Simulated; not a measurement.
Geometry relaxation of HBr

HBr, computed with RKS PBE0-D4/def2-TZVP.

Figures and captions count atoms from 1; the log counts them from 0 in places.

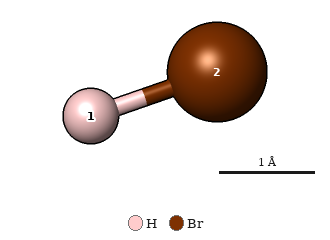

The structure as given in the input (ball-and-stick view, seen at an oblique angle; atoms are numbered from 1 in the order of the input). Bond lengths as drawn: Br–H 1.42 Å.

### Key numbers

| quantity | value |
| --- | --- |
| outcome | converged |
| total energy | −70054.5783 eV |
| mean-field energy | −70054.5728 eV |
| dispersion energy | −0.0055 eV |
| SCF solution under orbital rotations | stable |
| largest force (length of the vector) at the end | under 0.001 eV/Å |
| dipole moment | 0.95 D |
| hardware | 4 threads of Arm Neoverse V1, 23 GiB of memory available, shared host |
| wall time | 0.95 s (CPU time 2.9 s) |
| peak memory | 0.42 GiB |

### The input
```yaml
crystal:
  periodic: [false, false, false]
  atoms:
    - {symbol: H, position_ang: [1.603052, -0.702595, -1.630747]}
    - {symbol: Br, position_ang: [1.487577, 0.527504, -2.335715]}
basis:
  gaussian: {orbitals: def2-TZVP}
hamiltonian: {xc: pbe0, dispersion: d4}
relax: {f_tol: 0.005, max_steps: 200}
```

Command:
```bash
dft run in.yaml --threads 4 --pin off --events-out ev --progress --plain --max-ram 9574MiB
```

### The program's output
```
Functional definition: PBE0
  name "PBE0"
  cite "Adamo & Barone, J. Chem. Phys. 110, 6158 (1999) doi:10.1063/1.478522"
  cite "Perdew, Burke & Ernzerhof, Phys. Rev. Lett. 77, 3865 (1996) doi:10.1103/PhysRevLett.77.3865"
  parent pbe
  parameter a = 0.25
  parameter kappa = 0.804
  parameter beta = 0.06672455060314922
  exchange = (1 - a)*pbe_x(kappa = kappa, mu = beta*pi^2/3) + a*exact_x
  correlation = pbe_c(beta = beta)
457 factors; their error is unknown
mean field evaluation 1: about -70054.0303 eV, gradient 6.5e0 eV
mean field evaluation 2: about -70054.0961 eV, gradient 3.5e0 eV
mean field evaluation 4: about -70054.1324 eV, gradient 7.0e-2 eV
mean field evaluation 8: about -70054.5727 eV, gradient 7.6e-3 eV
mean field -70054.57273291 eV, -2574.4580632397 hartree, gradient 2.1e-5 eV, S^2 0.000000; 0 other end points of the search recorded, 0 dependent functions left out
the calculation of the forces begins
reference -70054.57275019 eV, -2574.4580638747 hartree; 18, 18 occupied and 36, 36 virtual orbitals, 457 factors
relax step   1: F+E_penalty+E_count = -70054.57825288 eV  Δ(F+E_penalty+E_count) = +0.000e0 eV  max|allowed force component| = 4.337e-2 eV/Å  Δτ_max = 0.0000 Å  (23 SCF iters, accepted)
these checks for a lower state are left out or cut short: starts, cluster_reference, orbital_swaps, neighbouring_geometries, increment
457 factors; their error is unknown
mean field evaluation 16: about -70054.1322 eV, gradient 1.2e-4 eV
mean field -70054.57278046 eV, -2574.4580649871 hartree, gradient 9.2e-6 eV, S^2 0.000000; 0 other end points of the search recorded, 0 dependent functions left out
the calculation of the forces begins
reference -70054.57279774 eV, -2574.4580656220 hartree; 18, 18 occupied and 36, 36 virtual orbitals, 457 factors
relax step   2: F+E_penalty+E_count = -70054.57829990 eV  Δ(F+E_penalty+E_count) = -4.702e-5 eV  max|allowed force component| = 7.841e-3 eV/Å  Δτ_max = 0.0008 Å  (30 SCF iters, accepted)
these checks for a lower state are left out or cut short: starts, cluster_reference, orbital_swaps, neighbouring_geometries, increment
457 factors; their error is unknown
mean field -70054.57278216 eV, -2574.4580650494 hartree, gradient 9.1e-6 eV, S^2 0.000000; 0 other end points of the search recorded, 0 dependent functions left out
the calculation of the forces begins
reference -70054.57279944 eV, -2574.4580656843 hartree; 18, 18 occupied and 36, 36 virtual orbitals, 457 factors
relax step   3: F+E_penalty+E_count = -70054.57830148 eV  Δ(F+E_penalty+E_count) = -1.580e-6 eV  max|allowed force component| = 1.340e-5 eV/Å  Δτ_max = 0.0002 Å  (29 SCF iters, accepted)
457 factors; their error is unknown
mean field evaluation 32: about -70054.1322 eV, gradient 1.2e-4 eV
```

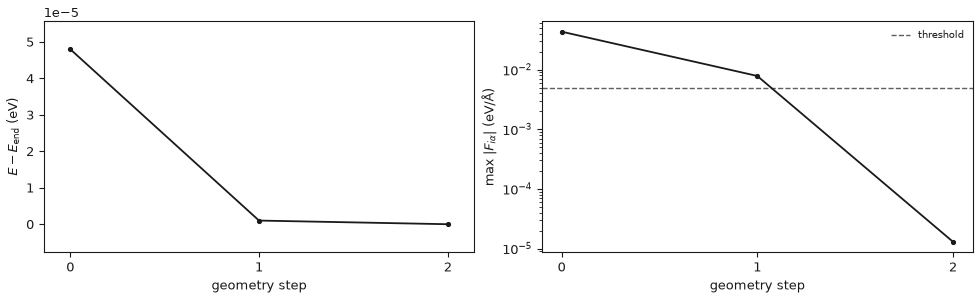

Progress of the relaxation, step by step (the first geometry is step 0 here and step 1 in the log). No atom moves by more than 0.005 Å after the best rigid fit. Over 2 geometry steps the energy falls by next to nothing (0.0 eV). Largest force component: 0.043 eV/Å at the start, under 0.0001 eV/Å at the end.

```
mean field -70054.57278216 eV, -2574.4580650494 hartree, gradient 9.1e-6 eV, S^2 0.000000; 1 other end points of the search recorded, 0 dependent functions left out
the calculation of the forces begins
reference -70054.57279944 eV, -2574.4580656843 hartree; 18, 18 occupied and 36, 36 virtual orbitals, 457 factors
Total energy: -70054.57831875 eV, -2574.4582685156 hartree
Atom 0 at     1.602973    -0.701758    -1.631227 Å, force     0.000001    -0.000013     0.000008 eV/Å
Atom 1 at     1.487656     0.526667    -2.335235 Å, force    -0.000001     0.000013    -0.000008 eV/Å
Dipole moment:     0.016101    -0.171515     0.098295 e Å
```

### Trajectory as extended XYZ (Å, eV, eV/Å), 3 frames, from step=1 to step=3
```
2
Properties=species:S:1:pos:R:3:forces:R:3 step=1 energy=-70054.57825
H     1.6031   -0.7026   -1.6307   -0.0041   0.0434  -0.0249
Br    1.4876    0.5275   -2.3357    0.0041  -0.0434   0.0249
2
Properties=species:S:1:pos:R:3:forces:R:3 step=2 energy=-70054.57830
H     1.6030   -0.7019   -1.6311   -0.0007   0.0078  -0.0045
Br    1.4876    0.5268   -2.3353    0.0007  -0.0078   0.0045
2
Properties=species:S:1:pos:R:3:forces:R:3 step=3 energy=-70054.57830
H     1.6030   -0.7018   -1.6312    0.0000   0.0000   0.0000
Br    1.4877    0.5267   -2.3352    0.0000   0.0000   0.0000
```

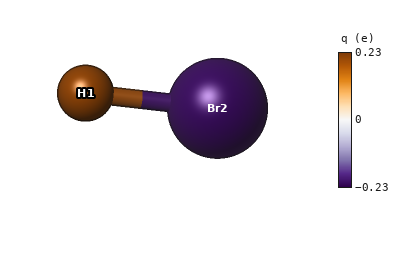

Mulliken charges, as the colour of each atom (ball-and-stick view, seen at a tilt; atoms are numbered from 1 in the order of the input). By element: H +0.22 and Br −0.22 e.
